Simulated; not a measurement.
# Geometry relaxation of BaZn

BaZn (2 atoms in the cell), computed with DFT, r2SCAN, PAW with the program's default frozen-core files, scalar-relativistic, no spin polarisation.

The structure derives from a Materials Project entry. It belongs to a series of runs on one base structure; here: cell and atoms relaxed, PAW files.

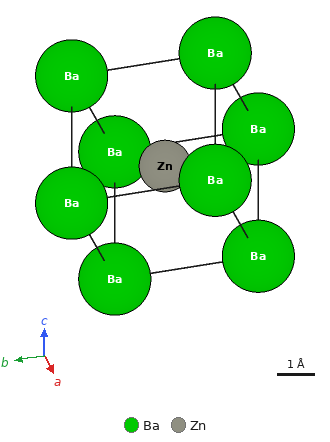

The starting structure (spheres-only view of the cell of the calculation, seen at an oblique angle). An atom can appear more than once, as a periodic image.

**The input**
```yaml
crystal:
  lattice:
    - [4.07851334, 0.0, 0.0]
    - [0.0, 4.07851334, 0.0]
    - [0.0, 0.0, 4.07851334]
  atoms:
    - { symbol: Ba, position: [0.0, 0.0, 0.0] }
    - { symbol: Zn, position: [0.5, 0.5, 0.5] }
kpoints:
  mp_grid: { grid: [10, 10, 10] }
scf:
  occupations: { method: fermi_dirac, width: 0.05 }
hamiltonian:
  xc: r2scan
  pseudopotentials: { kind: paw }
output:
  forces: true
  stress: true
relax:
  f_tol: 0.005
  max_steps: 50
  cell: {}
```

Launch command:
```bash
dft run input.yaml --threads 1 --pin off --max-ram 2048MiB --backend cpu --events-out ev --progress --plain --runs-dir out
```

**Log**
```
Engine: dft, x86_64-unknown-linux-gnu
Pseudopotentials: kind: paw
Pseudopotential: Ba, paw, valence charge 10, recommended cutoff 500 eV (meta_gga), Ba.paw
Pseudopotential: Zn, paw, valence charge 12, recommended cutoff 500 eV (meta_gga), Zn.paw
Functional definition: r2SCAN
  parameter k0 = 0.174
  parameter k1 = 0.065
  parameter a1 = 4.9479
  exchange = r2scan_x(k0 = k0, k1 = k1, a1 = a1)
  correlation = r2scan_c
Crystal: 2 atoms, lattice volume = 67.843 Å³
Basis set: ecut = 500 eV, 1743 PW (Γ), exchange–correlation on 120×120×120 points (64 copies of the dense FFT grid, shifted against one another)
Bands: 15, of which v1, the nominal top of the filled ones, is band 11 counted from 1 (10 counted from 0)
Symmetry: 48 space group operations
Space group: Pm-3m (ITA 221), of the structure as read, at distance tolerance 4.1e-5 Å
k-points: 56 of 1000
Non-local potential: Ba, projectors of the file, l = 0: 3, l = 1: 2, l = 2: 2, l = 3: 2
Non-local potential: Zn, projectors of the file, l = 0: 2, l = 1: 2, l = 2: 3, l = 3: 1
PAW form: soft (Blöchl's): semilocal exchange-correlation on the pseudo side does not see the compensation charge
PAW frozen core: Ba, regenerated for the run's functional (the file was generated under x = pbe(κ = 0.804, μ = 0.2195149727645171), c = pbe(β = 0.06672455060314922))
PAW frozen core: Zn, regenerated for the run's functional (the file was generated under x = pbe(κ = 0.804, μ = 0.2195149727645171), c = pbe(β = 0.06672455060314922))
PAW one-centre angular grid: Ba, 302 points (default); XC on 160 Gauss nodes
PAW one-centre angular grid: Zn, 590 points (default); XC on 261 of its mesh's 2673 points in the sphere
Initial density: superposition of atomic densities (neutral atoms: chi_scale 0, normalization atom), corrected by the library's trained network
Initial wavefunctions: pseudopotential atomic-orbital guess
Functional: x = r2scan, c = r2scan; τ floored in thin density (d = 2e-4 eV/Å³)
SCF iter   1: F=—  HF=-9290.405724 eV  |F-HF|=—  |Δ(HF+E_count)|=         —  Δρ=1.12e-2  dr2=6.40e-2  dr2_τ=1.88e-3  ethr=1.77e-3  ⟨swp⟩=7.9  Hψ=5897  notcnv=0
preconditioner: auto → Kerker (q_TF=auto, 2.261 Å⁻¹)  [metal: Δε(μ)=0.077 eV  Ē_g=10.835 eV  σ=0.050 eV  W_gap=0.34  n_scr=18 (ndim 8)  ℏωp=20.2 eV  f_vac=0.000  D(μ)=1.72/eV (n_scr^D=6)]
SCF iter   2: F=—  HF=-9290.459385 eV  |F-HF|=—  |Δ(HF+E_count)|=   5.37e-2  Δρ=2.89e-3  dr2=8.60e-3  dr2_τ=3.10e-4  ethr=2.91e-4  ⟨swp⟩=2.8  Hψ=1985  notcnv=0
SCF iter   3: F=—  HF=-9290.455325 eV  |F-HF|=—  |Δ(HF+E_count)|=   4.06e-3  Δρ=2.11e-3  dr2=7.00e-3  dr2_τ=7.69e-5  ethr=3.91e-5  ⟨swp⟩=2.0  Hψ=1456  notcnv=0
SCF iter   4: F=—  HF=-9290.453780 eV  |F-HF|=—  |Δ(HF+E_count)|=   1.54e-3  Δρ=7.20e-4  dr2=1.12e-3  dr2_τ=9.79e-6  ethr=3.18e-5  ⟨swp⟩=3.0  Hψ=1573  notcnv=0
SCF iter   5: F=—  HF=-9290.453616 eV  |F-HF|=—  |Δ(HF+E_count)|=   1.64e-4  Δρ=2.13e-4  dr2=5.52e-5  dr2_τ=1.78e-7  ethr=5.09e-6  ⟨swp⟩=2.6  Hψ=1771  notcnv=0
SCF iter   6: F=—  HF=-9290.453617 eV  |F-HF|=—  |Δ(HF+E_count)|=   1.23e-6  Δρ=5.66e-5  dr2=1.21e-6  dr2_τ=2.19e-8  ethr=2.51e-7  ⟨swp⟩=2.0  Hψ=1505  notcnv=0
SCF iter   7: F=-9290.453618 eV  HF=-9290.453618 eV  |F-HF|=5.19e-8  |Δ(HF+E_count)|=   7.24e-7  Δρ=9.12e-6  dr2=4.56e-8  dr2_τ=4.50e-9  ethr=4.55e-10  ⟨swp⟩=3.2  Hψ=3776  notcnv=0
SCF 1 converged in 7 iterations: F = -9290.453618 eV  dr2 = 4.56e-8
  greatest PAW one-centre occupation: 0.981 electrons in one spin orbital (limit 2), on the Zn atom at site 1 (counted from 0), in its partial waves of l = 2
relax step   1: F+E_penalty+E_count = -9290.45361806 eV  Δ(F+E_penalty+E_count) = +0.000e0 eV  max|allowed force component| = 1.425e-28 eV/Å  Δτ_max = 0.0000 Å  P = +0.027 GPa  Ω = 67.843 Å³  (7 SCF iters, dr2 threshold 1.00e-7 eV, accepted)
Initial density: handed on by an earlier stage of this run
Initial wavefunctions: pseudopotential atomic-orbital guess (no wavefunctions were taken with the density)
iter 1 solved again at ethr=3.49e-6 eV; its pass at ethr=3.10e-3 eV (dr2=7.68e-4 eV) is discarded
SCF iter   1: F=—  HF=-9290.453619 eV  |F-HF|=—  |Δ(HF+E_count)|=         —  Δρ=7.83e-6  dr2=3.53e-8  dr2_τ=5.49e-9  ethr=3.49e-6  ⟨swp⟩=2.2  Hψ=7584  notcnv=0
eigensolver tolerance schedule: the retry pair's looser diagonalisation over-reported the residual by 21754.95 of it (diagonalisation noise at an unbounded share of the residual, at the tolerance the schedule requests for it); recorded, not acted on — ethr = c·dr2/N_el stays at c = 1.0e-1
preconditioner: auto → Kerker (q_TF=auto, 2.261 Å⁻¹)  [metal: Δε(μ)=0.068 eV  Ē_g=10.624 eV  σ=0.050 eV  W_gap=0.30  n_scr=18 (ndim 8)  ℏωp=20.2 eV  f_vac=0.000  D(μ)=1.77/eV (n_scr^D=6)]
SCF iter   2: F=—  HF=-9290.453618 eV  |F-HF|=—  |Δ(HF+E_count)|=   9.04e-7  Δρ=6.01e-6  dr2=2.78e-8  dr2_τ=6.89e-10  ethr=1.61e-10  ⟨swp⟩=3.2  Hψ=2065  notcnv=0
SCF iter   3: F=—  HF=-9290.453618 eV  |F-HF|=—  |Δ(HF+E_count)|=   2.36e-8  Δρ=2.06e-6  dr2=3.54e-9  dr2_τ=2.77e-10  ethr=1.26e-10  ⟨swp⟩=2.2  Hψ=1357  notcnv=0
SCF iter   4: F=—  HF=-9290.453618 eV  |F-HF|=—  |Δ(HF+E_count)|=   4.44e-9  Δρ=5.00e-7  dr2=1.21e-10  dr2_τ=4.00e-12  ethr=1.61e-11  ⟨swp⟩=2.1  Hψ=1412  notcnv=0
SCF iter   5: F=-9290.453618 eV  HF=-9290.453618 eV  |F-HF|=7.28e-12  |Δ(HF+E_count)|=  1.42e-10  Δρ=1.47e-7  dr2=1.76e-11  dr2_τ=4.63e-13  ethr=1.00e-12  ⟨swp⟩=6.0  Hψ=4028  notcnv=0
SCF 2 converged in 5 iterations: F = -9290.453618 eV  dr2 = 1.76e-11
relax step   2: F+E_penalty+E_count = -9290.45361808 eV  Δ(F+E_penalty+E_count) = -1.627e-8 eV  max|allowed force component| = 2.669e-29 eV/Å  Δτ_max = 0.0000 Å  P = +0.028 GPa  Ω = 67.843 Å³  stress off target by 2.75e-2 GPa  SCF on the basis re-selected at this cell (its energy is not comparable with the rows above)  (5 SCF iters)
```

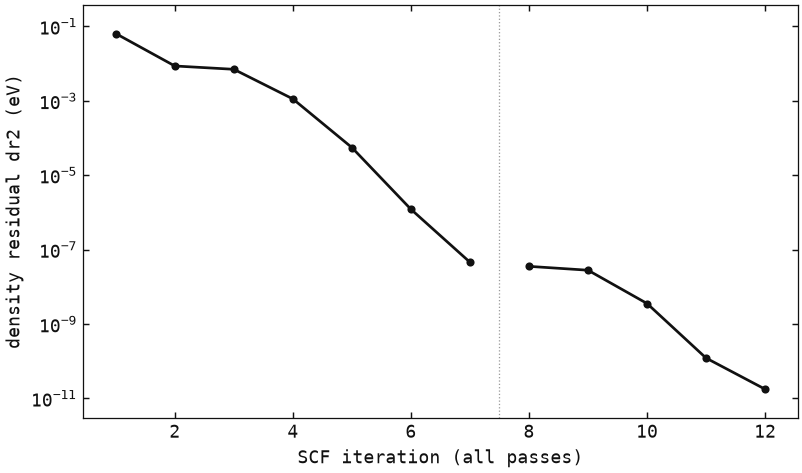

Convergence of the self-consistent field: density residual dr2 against the SCF iteration. The dotted lines part the SCF passes of the relaxation: geometry steps, rejected trials and re-solves on a re-selected basis. The passes take 7 and 5 iterations.

```
basis re-selected at this cell: Δ(F+E_penalty+E_count) = -1.627e-8 eV, ΔP = +0.000 GPa vs the last step (what re-selecting the basis moved, of the pressure what is left beyond the Pulay correction that the steps carried, after the strain that the cell walked since its last selection, with what the two solves' SCF thresholds leave and, on support functions, any second-order correction that the steps lacked; it is no measure of the basis error at this ecutwfc). This SCF's stress stands 2.75e-2 GPa from its target on what of the cell is left free (relax.cell.stress_tol is 5.00e-2 GPa) and its largest allowed force component is 2.67e-29 eV/Å (relax.f_tol is 5.00e-3 eV/Å): within both
SCF converged after 5 iterations
Free energy (F): -9290.453618 eV
Harris-Foulkes:  -9290.453618 eV  (|F-HF|=7.28e-12)
Internal energy: -9290.439340 eV  (E = F + TS)
E sigma→0 (E₀):  -9290.446479 eV
Entropy (-TS):   -0.014278 eV (-7.139 meV/atom)
Fermi energy:    7.801516 eV
--- Per-component energies (eV) ---
  E_band       = -51.749568
  E_kinetic    = 297.699200
  E_local      = -2245.612677  (includes V_loc(G=0)·N_el)
  E_nonlocal   = 669.303337
  E_hartree    = 927.440314
  E_xc         = -279.887177
  E_vxc        = -200.010705  (∫ρ·V_xc dr)
  E_paw        = -7097.389023  (= ΣΔE_a)
  E_vpaw       = -438.548576  (= ΣTr[D̂ρ^β])
  E_aug_tail   = -0.000051  (compensation charges beyond the density's cutoff)
  E_vtau       = 10.539336  (kinetic-family band-sum trace: ∫τ·v_τ [+ j·A + Jᵃ·Aᵃ] dr)
  E_ewald      = -1561.881059
  E_core_change = -0.112203  (= ΣΔE_core)
  E_smearing   = -0.014278  (= −TS)
  E_closure    = -0.000000  (closes the sum)
  Σ components = -9290.453618   (vs F -9290.453618, Δ=0.00e0)
--- Forces (eV/Å), atoms counted from 1 ---
  atom   1  Ba    -0.00000000     0.00000000    -0.00000000
  atom   2  Zn     0.00000000     0.00000000    -0.00000000
  max |Σ_I F_I| component: 4.76e-29 eV/Å
--- Stress (GPa, compression-positive) ---
        0.027544       0.000000       0.000000
        0.000000       0.027544       0.000000
        0.000000       0.000000       0.027544
  P = ⅓ Tr σ = 0.0275 GPa (0.275 kbar)
--- Relaxed structure (1 steps of the walk, 1 accepted, 1 SCFs on fresh bases) ---
  F+E_penalty+E_count = -9290.45361808 eV   max|allowed force component| = 2.669e-29 eV/Å   (the final SCF, on the basis selected at the relaxed cell)
  cell:  # Å, volume = 67.8431 Å³
    - [4.07851334, 0.0, 0.0]
    - [0.0, 4.07851334, 0.0]
    - [0.0, 0.0, 4.07851334]
  atoms:
    - { symbol: Ba, position: [0.0, 0.0, 0.0] }
    - { symbol: Zn, position: [0.49999999999999994, 0.49999999999999994, 0.49999999999999994] }
```

**Trajectory as extended XYZ (Å, eV, eV/Å), 2 frames, from step=1 to step=2**
```
2
Lattice="4.0785 0.0000 0.0000 0.0000 4.0785 0.0000 0.0000 0.0000 4.0785" Properties=species:S:1:pos:R:3:forces:R:3 step=1 energy=-9290.45362 pressure_GPa=0.03
Ba    0.0000    0.0000    0.0000    0.0000   0.0000   0.0000
Zn    2.0393    2.0393    2.0393    0.0000   0.0000   0.0000
2
Lattice="4.0785 0.0000 0.0000 0.0000 4.0785 0.0000 0.0000 0.0000 4.0785" Properties=species:S:1:pos:R:3:forces:R:3 step=2 energy=-9290.45362 pressure_GPa=0.03
Ba    0.0000    0.0000    0.0000    0.0000   0.0000   0.0000
Zn    2.0393    2.0393    2.0393    0.0000   0.0000   0.0000
```

**Summary**

| quantity | value |
| --- | --- |
| outcome | converged |
| space group (tolerance 0.01 Å) | Pm-3m (221) |
| electrons treated | 22 |
| free energy | −9290.4536 eV |
| Fermi energy | 7.802 eV |
| pressure | 0.03 GPa |
| final volume | 67.84 Å³ |
| largest force (length of the vector) at the end | under 0.001 eV/Å |
| final cell | a = 4.079 Å, b = 4.079 Å, c = 4.079 Å, α = 90.00°, β = 90.00°, γ = 90.00° |
| hardware | 1 thread of Intel Xeon (Granite Rapids), 32 GiB of memory available, shared host |
| wall time | 6.8 s |
| peak memory | 0.55 GiB |
